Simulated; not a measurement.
## hypothetical LaFeN2: parallel and opposed starts

Wanted: the moments of hypothetical LaFeN2 and the energy of each order that was tried.

Program: an electronic-structure code. Level of theory: PBE with U = 5.85 eV on Fe d; plane-wave spin-polarised DFT, collinear, default PAW files, relaxation of atoms and cell. Results are calculated unless marked as measured.

## (1) Starting point

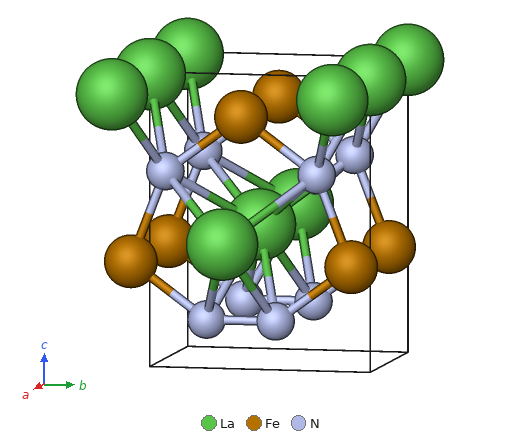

The starting structure, seen slightly off an axis (lanthanum green, iron orange, nitrogen light blue). 2×1×1 cells are drawn. This picture shows the conventional cell, with its axes. Some periodic images of atoms are drawn too.

Coordinates:

```cif
data_structure
_symmetry_space_group_name_H-M 'Amm2'
_symmetry_Int_Tables_number 38
_cell_length_a 3.6197
_cell_length_b 4.7140
_cell_length_c 6.1973
_cell_angle_alpha 90.000
_cell_angle_beta 90.000
_cell_angle_gamma 90.000
_cell_volume 105.75
loop_
_atom_site_label
_atom_site_type_symbol
_atom_site_symmetry_multiplicity
_atom_site_Wyckoff_symbol
_atom_site_fract_x
_atom_site_fract_y
_atom_site_fract_z
_atom_site_occupancy
La1 La 2 a 0.00000 0.50000 0.49225 1
Fe1 Fe 2 b 0.50000 0.50000 0.89129 1
N1 N 4 e 0.50000 0.65655 0.20073 1
```

## (2) A first, coarse relaxation

Cell and atoms are relaxed together, until forces and stress fall under their thresholds.

Contents of input.yaml:

```yaml
crystal:
  lattice:
    - [3.619746, 0.0, 0.0]
    - [0.0, 2.35698, 3.098654]
    - [0.0, -2.35698, 3.098654]
  atoms:
    - { symbol: La, position: [0.0, 0.99224576, 0.99224576] }
    - { symbol: Fe, position: [0.5, 0.39129073, 0.39129073], spin: 4.0 }
    - { symbol: "N", position: [0.5, 0.8572814, 0.54418194] }
    - { symbol: "N", position: [0.5, 0.54418194, 0.8572814] }
magnetization:
  spin_polarized: true
kpoints:
  mp_grid: { grid: [6, 6, 6] }
hamiltonian:
  xc: pbe
  hubbard:
    sites: [{ species: Fe, l: d, u_eff: 5.85 }]
    projectors: ortho-atomic
scf:
  occupations: { method: fermi_dirac, width: 0.1 }
  lower_state_search: "off"
relax:
  adjacent_minimum: "off"
  f_tol: 0.05
  max_steps: 40
  cell: { stress_tol: 0.5 }
```

Launch:

```console
$ dft run input.yaml --threads 2 --pin off --max-ram 5120MiB --backend cpu --events-out ev --progress --plain --runs-dir out
```

Numbers of over 12 decimals in the logs are rounded to 6 here.

The log of the run:

```text
Engine: dft, aarch64-unknown-linux-gnu
Pseudopotentials: kind: paw
Pseudopotential: La, paw, valence charge 11, recommended cutoff 420 eV (normal), La.paw
Pseudopotential: Fe, paw, valence charge 16, recommended cutoff 420 eV (normal), Fe.paw
Pseudopotential: N, paw, valence charge 5, recommended cutoff 420 eV (normal), N.paw
Functional definition: PBE
  parameter kappa = 0.804
  parameter beta = 0.066725
  exchange = pbe_x(kappa = kappa, mu = beta*pi^2/3)
  correlation = pbe_c(beta = beta)
Crystal: 4 atoms, lattice volume = 52.873 Å³
Basis set: ecut = 420 eV, 1017 PW (Γ), exchange–correlation on 50×54×54 points (8 copies of the dense FFT grid, shifted against one another)
Bands: 25, of which v1, the nominal top of the filled ones, is band 19 counted from 1 (18 counted from 0)
Symmetry: 4 space group operations
Space group: Amm2 (ITA 38), of the structure as read, at distance tolerance 3.8e-5 Å
Magnetic group: BNS 38.187 (UNI 285), of the structure as read, at distance tolerance 3.8e-5 Å
k-points: 52 of 216 (time reversal used)
Non-local potential: La, projectors of the file, l = 0: 3, l = 1: 2, l = 2: 2, l = 3: 3
Non-local potential: Fe, projectors of the file, l = 0: 3, l = 1: 2, l = 2: 3, l = 3: 1
Non-local potential: N, projectors of the file, l = 0: 2, l = 1: 2, l = 2: 1
PAW form: soft (Blöchl's): semilocal exchange-correlation on the pseudo side does not see the compensation charge
PAW one-centre angular grid: La, 590 points (default); XC on 64 Gauss nodes
PAW one-centre angular grid: Fe, 590 points (default); XC on 64 Gauss nodes
PAW one-centre angular grid: N, 110 points (default); XC on 64 Gauss nodes
Initial density: superposition of atomic densities (chi_scale 0.1, normalization cell, long waves kept (reshape's long-wave potential 0.00 eV rms))
Starting moments: Σ|m| = 4 μB on 1 of 4 sites
Initial wavefunctions: pseudopotential atomic-orbital guess
Functional: x = pbe(κ = 0.804, μ = 0.219515), c = pbe(β = 0.066725)
SCF iter   1: F=—  HF=-11496.020733 eV  |F-HF|=—  |Δ(HF+E_count)|=         —  Δρ=5.29e-2 (↑3.72e-2 ↓5.29e-2)  dr2=5.98e0  dr2_m=1.32e-1  M=3.905 μB ∫|m|=4.165 μB  β_m=0.30  ethr=3.10e-3  ⟨swp⟩=4.3  Hψ=9203  notcnv=0
preconditioner: auto → Kerker (q_TF=auto, 2.571 Å⁻¹)  [metal: Δε(μ)=0.010 eV  Ē_g=10.259 eV  σ=0.100 eV  W_gap=0.03  n_scr=16 (ndim 8)  ℏωp=26.5 eV  f_vac=0.000  D(μ)=3.27/eV (n_scr^D=30)]
spin=Collinear: Kerker preconditioning applied to the charge; magnetization (m = ρ↑ − ρ↓) channel mixes plain (no charge-response kernel on spin).
SCF iter   2: F=—  HF=-11495.382464 eV  |F-HF|=—  |Δ(HF+E_count)|=   6.38e-1  Δρ=2.65e-2 (↑2.31e-2 ↓2.65e-2)  dr2=1.23e0  dr2_m=5.03e-2  M=3.586 μB ∫|m|=3.894 μB  β_m=0.30  ethr=3.10e-3  ⟨swp⟩=3.5  Hψ=5468  notcnv=0
Mixer restart at iter 2: flushing history
spin-set hold released at iteration 2 (the charge has settled, or the pull on large starting moments outlasts its swing): the magnetisation degrees of freedom join the quasi-Newton model from the next iteration; the mixer history was flushed
SCF iter   3: F=—  HF=-11495.311855 eV  |F-HF|=—  |Δ(HF+E_count)|=   7.06e-2  Δρ=1.86e-2 (↑1.73e-2 ↓1.86e-2)  dr2=5.64e-1  dr2_m=3.31e-2  M=3.562 μB ∫|m|=3.919 μB  β_m=0.60  ethr=3.10e-3  ⟨swp⟩=2.5  Hψ=3384  notcnv=0
SCF iter   4: F=—  HF=-11495.534705 eV  |F-HF|=—  |Δ(HF+E_count)|=   2.23e-1  Δρ=4.50e-2 (↑7.37e-3 ↓4.50e-2)  dr2=1.17e0  dr2_m=2.39e-1  M=3.075 μB ∫|m|=3.598 μB  β_m=0.38  ethr=1.52e-3  ⟨swp⟩=3.3  Hψ=5848  notcnv=0  recentre
SCF iter   5: F=—  HF=-11495.515622 eV  |F-HF|=—  |Δ(HF+E_count)|=   1.91e-2  Δρ=2.16e-2 (↑8.46e-3 ↓2.16e-2)  dr2=1.92e-1  dr2_m=7.87e-2  M=3.197 μB ∫|m|=3.714 μB  β_m=0.80  ethr=1.52e-3  ⟨swp⟩=2.9  Hψ=4332  notcnv=0
[...]
relax step   1: F+E_penalty+E_count = -11496.29221670 eV  Δ(F+E_penalty+E_count) = +0.000e0 eV  max|allowed force component| = 1.068e0 eV/Å  Δτ_max = 0.0000 Å  P = +10.572 GPa  Ω = 52.873 Å³  (19 SCF iters, dr2 threshold 1.00e-7 eV, accepted)
[...]
relax step   2: F+E_penalty+E_count = -11496.50424834 eV  Δ(F+E_penalty+E_count) = -2.120e-1 eV  max|allowed force component| = 5.670e-1 eV/Å  Δτ_max = 0.0937 Å  P = +0.337 GPa  Ω = 56.978 Å³  energy of the carried Pulay correction = -9.102e-3 eV  (10 SCF iters, dr2 threshold 4.00e-7 eV, accepted)
[...]
relax step   4: F+E_penalty+E_count = -11496.52665176 eV  Δ(F+E_penalty+E_count) = -8.577e-3 eV  max|allowed force component| = 1.518e-1 eV/Å  Δτ_max = 0.0321 Å  P = -0.301 GPa  Ω = 56.851 Å³  energy of the carried Pulay correction = -8.830e-3 eV  (8 SCF iters, dr2 threshold 4.00e-7 eV, accepted)
[...]
relax step   6: F+E_penalty+E_count = -11496.54634969 eV  Δ(F+E_penalty+E_count) = -1.686e-2 eV  max|allowed force component| = 2.035e-2 eV/Å  Δτ_max = 0.0000 Å  P = +0.401 GPa  Ω = 56.799 Å³  stress off target by 6.79e-1 GPa  SCF on the basis re-selected at this cell (its energy is not comparable with the rows above)  (7 SCF iters)
[...]
relax step   8: F+E_penalty+E_count = -11496.54718390 eV  Δ(F+E_penalty+E_count) = -4.317e-4 eV  max|allowed force component| = 1.747e-2 eV/Å  Δτ_max = 0.0000 Å  P = +0.116 GPa  Ω = 56.951 Å³  stress off target by 3.70e-1 GPa  SCF on the basis re-selected at this cell (its energy is not comparable with the rows above)  (5 SCF iters)
basis re-selected at this cell: Δ(F+E_penalty+E_count) = -4.317e-4 eV, ΔP = +0.003 GPa vs the last step (what re-selecting the basis moved, of the pressure what is left beyond the Pulay correction that the steps carried, after the strain that the cell walked since its last selection, with what the two solves' SCF thresholds leave and, on support functions, any second-order correction that the steps lacked; it is no m [...]
SCF converged after 5 iterations
Magnetization: 2.7925 μB (19.8962 up, 17.1038 down)
Absolute magnetization: 3.0805 μB (∫|ρ↑−ρ↓|, with the PAW one-centre terms)
Spin contamination: 0.1523 ħ² per cell (⟨S²⟩ above its minimum at these occupations)
Per-site moments (μB) at R_I (Å): [(0.023795, 1.124390), (2.540336, 0.841796), (-0.026003, 0.628000), (-0.026003, 0.628000)]
Free energy (F): -11496.547184 eV
Harris-Foulkes:  -11496.547184 eV  (|F-HF|=4.79e-9)
Internal energy: -11496.518376 eV  (E = F + TS)
E sigma→0 (E₀):  -11496.532780 eV
Entropy (-TS):   -0.028808 eV (-7.202 meV/atom)
Fermi energy:    13.985371 eV
--- Per-component energies (eV) ---
  E_band       = -273.007261
  E_kinetic    = 797.796060
  E_local      = -3637.066076  (includes V_loc(G=0)·N_el)
  E_nonlocal   = 417.711400
  E_hartree    = 1510.978175
  E_xc         = -374.816119
  E_vxc        = -448.718913  (∫ρ·V_xc dr)
  E_hubbard    = 2.081817  (on-site DFT+U / exact-exchange correction)
  E_vhub       = -15.465387  (the Hubbard potential's part of the band-sum identity)
  E_paw        = -7043.005346  (= ΣΔE_a)
  E_vpaw       = -409.222453  (= ΣTr[D̂ρ^β])
  E_aug_tail   = 0.000968  (compensation charges beyond the density's cutoff)
  E_ewald      = -3170.199255
  E_smearing   = -0.028808  (= −TS)
  E_closure    = 0.000000  (closes the sum)
  Σ components = -11496.547184   (vs F -11496.547184, Δ=0.00e0)
--- Forces (eV/Å), atoms counted from 1 ---
  atom   1  La    -0.00000000    -0.00000000     0.01747252
  atom   2  Fe     0.00000000     0.00000000    -0.00617768
  atom   3  N      0.00000000    -0.01560615    -0.00563737
  atom   4  N      0.00000000     0.01560615    -0.00563737
  max |Σ_I F_I| component: 2.01e-5 eV/Å
--- Stress (GPa, compression-positive) ---
        0.370111       0.000000       0.000000
        0.000000      -0.007258      -0.000000
        0.000000      -0.000000      -0.014796
  P = ⅓ Tr σ = 0.1160 GPa (1.160 kbar)
Occupation matrices written to <dir>
--- Relaxed structure (6 steps of the walk, 6 accepted, 2 SCFs on fresh bases) ---
  F+E_penalty+E_count = -11496.54718390 eV   max|allowed force component| = 1.747e-2 eV/Å   (the final SCF, on the basis selected at the relaxed cell)
  cell:  # Å, volume = 56.9507 Å³
    - [3.779512, -5.171762585167927e-18, 0]
    - [-3.3675680497993806e-18, 2.313614, 3.256436]
    - [3.367568049799376e-18, -2.313614, 3.256436]
  atoms:
    - { symbol: La, position: [0, 0.977466, 0.977466] }
    - { symbol: Fe, position: [0.5, 0.408697, 0.408697] }
    - { symbol: N, position: [0.5, 0.863926, 0.534911] }
    - { symbol: N, position: [0.5, 0.534911, 0.863926] }
```

Wall time 89 s (2 threads of Arm Neoverse V1, shared host); peak memory 0.53 GiB; 2.9 min of CPU time.

Step by step:

| step | energy less that of the first step (eV) | largest force component (eV/Å) | pressure (GPa) | volume (Å³) |
| --- | --- | --- | --- | --- |
| 1 | 0.0000 | 1.0684 | 10.57 | 52.87 |
| 2 | -0.2120 | 0.5670 | 0.34 | 56.98 |
| 3 | -0.2259 | 0.3876 | 0.07 | 57.01 |
| 4 | -0.2344 | 0.1518 | -0.30 | 56.85 |
| 5 | -0.2373 | 0.0190 | -0.01 | 56.80 |
| 6* | -0.2541 | 0.0203 | 0.40 | 56.80 |
| 7 | -0.2545 | 0.0173 | 0.11 | 56.95 |
| 8* | -0.2550 | 0.0175 | 0.12 | 56.95 |

Relaxation steps marked * repeat the geometry before them on a plane-wave basis chosen anew for their cell, so energy and pressure can jump there.

Forces are held to the 4 operations that the run works with; a distortion that breaks them can't arise in this run.

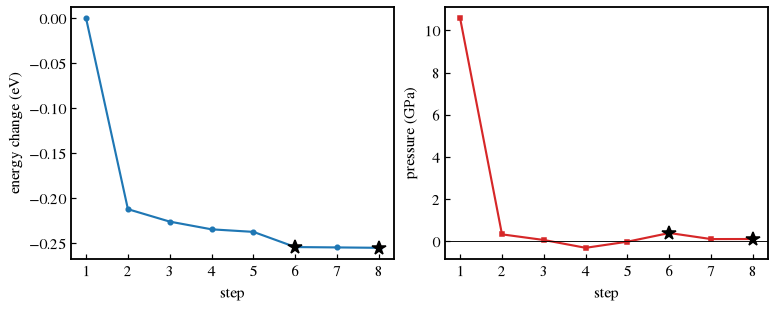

Energy and pressure along the relaxation. Stars mark steps on a basis chosen anew.

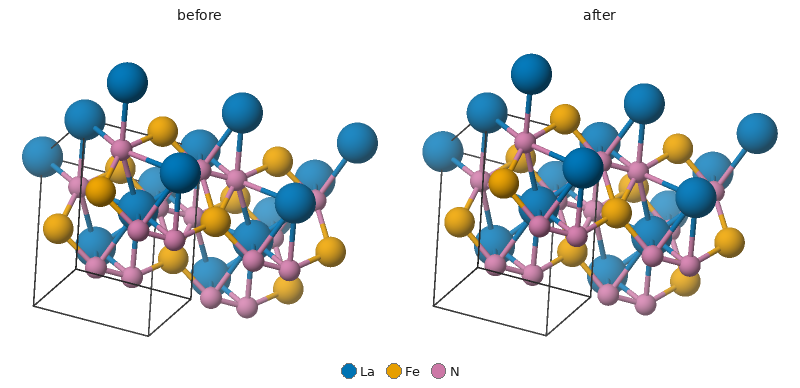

The structure before and after the relaxation, drawn at the same scale.

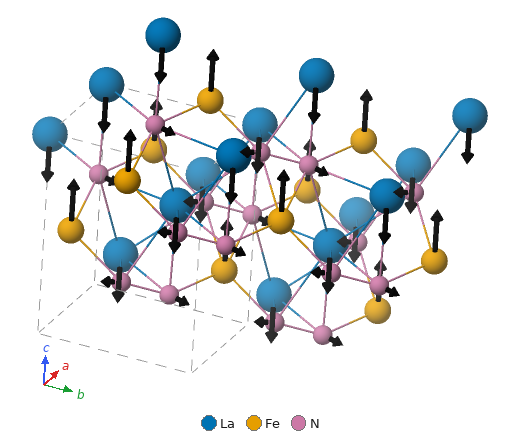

Displacements in the relaxation, exaggerated, measured against the changing cell; the longest in the cell stands for 0.11 Å. 2×2×1 conventional cells are drawn. Some periodic images of atoms are drawn too.

| conventional cell, symmetrised | before | after | change |
| --- | --- | --- | --- |
| a (Å) | 3.620 | 3.780 | +4.4 % |
| b (Å) | 4.714 | 4.627 | -1.8 % |
| c (Å) | 6.197 | 6.513 | +5.1 % |
| volume (Å³/atom) | 13.22 | 14.24 | +7.7 % |

The atoms that moved most (Å, as changes of fractional coordinates times the final cell):

| atom | dx | dy | dz | length |
| --- | --- | --- | --- | --- |
| Fe2 | 0.000 | 0.000 | 0.113 | 0.113 |
| La1 | 0.000 | 0.000 | -0.096 | 0.096 |
| N3 | 0.000 | 0.037 | -0.009 | 0.038 |
| N4 | 0.000 | -0.037 | -0.009 | 0.038 |

Final coordinates:

```cif
data_structure
_symmetry_space_group_name_H-M 'P 1'
_symmetry_Int_Tables_number 1
_cell_length_a 3.7795
_cell_length_b 3.9946
_cell_length_c 3.9946
_cell_angle_alpha 70.786
_cell_angle_beta 90.000
_cell_angle_gamma 90.000
_cell_volume 56.95
loop_
_atom_site_label
_atom_site_type_symbol
_atom_site_fract_x
_atom_site_fract_y
_atom_site_fract_z
_atom_site_occupancy
La1 La 0.00000 0.97747 0.97747 1
Fe2 Fe 0.50000 0.40870 0.40870 1
N3 N 0.50000 0.86393 0.53491 1
N4 N 0.50000 0.53491 0.86393 1
```

The relaxation ends with a largest force component of 0.017 eV/Å and a pressure of 0.12 GPa.

[end of part 1 of 3]

[Logs and program files are shortened in this print: banners, set-up blocks, solver, clock and traceback lines can be left out without a mark of their own.]

[Logs are printed without paths, hosts, clocks, repeated set-up lines and the standing remarks that a program may print on its own settings, such as how far it seeks lower states.]

[Hosts, paths, dates, database ids (printed as entryN), source tags and the programs' standing remarks are cut or masked in the printed files.]

[Where a cell is said to come from a database of computed structures, the database is the Materials Project.]
